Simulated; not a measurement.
# Gap against volume in glassy Al2O3 (180 atoms)

Density of this cell: 3.03 g/cm³. The cell holds 180 atoms: 72 Al and 108 O. Cell: a = 12.808 Å, b = 12.538 Å, c = 12.549 Å, α = 90.2°, β = 88.7°, γ = 90.9°. The starting structure: 180 atoms (72 Al, 108 O) placed at random at 3.05 g/cm³, melted at 4500 K for 20 ps at fixed volume with the Morse and Coulomb pair potential with partial charges (Pedone, Malavasi, Menziani, Cormack and Segre, J. Phys. Chem. B 110, 11780 (2006)). Quenched from 4500 K to 300 K at 20 K/ps and fixed volume, held 5 ps. The starting density is a measured one.

Calculated with an electronic-structure code: Kohn-Sham DFT, PBE, PAW (set soft_2), plane waves; cutoff 420 eV, Γ point, gaussian smearing of 0.025 eV. The relaxed cell was scaled evenly and the atoms were relaxed at each volume. The gap is that between the highest filled and the lowest empty Kohn-Sham level on the run's k-points.

| volume (Å³/atom) | gap (eV) |
| --- | --- |
| 10.072 | 3.796 |
| 10.520 | 3.770 |
| 10.856 | ? |
| 11.191 | 3.416 |
| 11.527 | 3.176 |
| 11.863 | 2.982 |

**Question.** Fit a straight line in ln V to the rows given and interpolate to the withheld row.

**Working.**

A volume deformation potential makes the spacing linear in u = ln(V/V0), with V0 = 11.191 Å³ the relaxed volume; v is the spacing.

| u = ln(V/V0) | v (eV) |
| --- | --- |
| -0.105360 | 3.7959 |
| -0.0618758 | 3.7696 |
| 0 | 3.4164 |
| 0.0295589 | 3.1756 |
| 0.0582689 | 2.9821 |

With n = 5: mean u = -0.0158816, mean v = 3.42792, Σ(u − ū)² = 0.017937, Σ(u − ū)(v − v̄) = -0.093348. Slope b = -0.093348 / 0.017937 = -5.2041; intercept a = v̄ − b ū = 3.3453.

At the withheld volume u = -0.03046, and v = a + b u.

Prediction at 10.856: 3.504 eV. The run gave 3.617 eV, so the fit is low by 0.11 eV (3.1 % of the value).

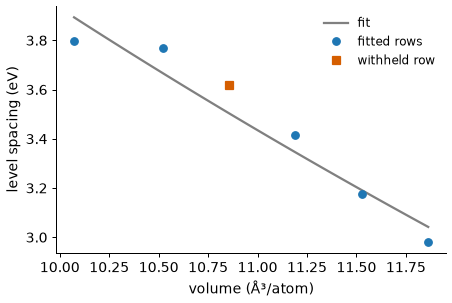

The fit, the rows that it rests on and the withheld row.

The rows follow a line only loosely (correlation 0.96 in size over all rows, under the 0.97 asked here), so the slope of -5.20 eV is a mean trend and no deformation potential. Among the rows given, the largest miss of the fit is at 10.520, by 0.10 eV (13 % of the range of the table).

Limits: The table spans 16 % in volume, wide for a linear law. Semilocal functionals tend to put gaps under measured ones. Only the Γ point is sampled. Atoms move by up to 0.8 Å in these relaxations, so the structure changes along the series. Defect or tail levels can set the spacing of a disordered cell.

Wall times in the study that this comes from, which may hold more runs than are used here (PBE, Al2O3, 180 atoms, k-mesh 1×1×1, cutoff 420 eV), all on 4 threads of Arm Neoverse N1, shared host:

| run | runs | wall time |
| --- | --- | --- |
| SCF and DOS | 1 | 1.9 min |
| relaxation of atoms | 5 | 7.8 to 11 min each |

[Hosts, paths, dates, database ids (printed as entryN), source tags and the programs' standing remarks are cut or masked in the printed files.]
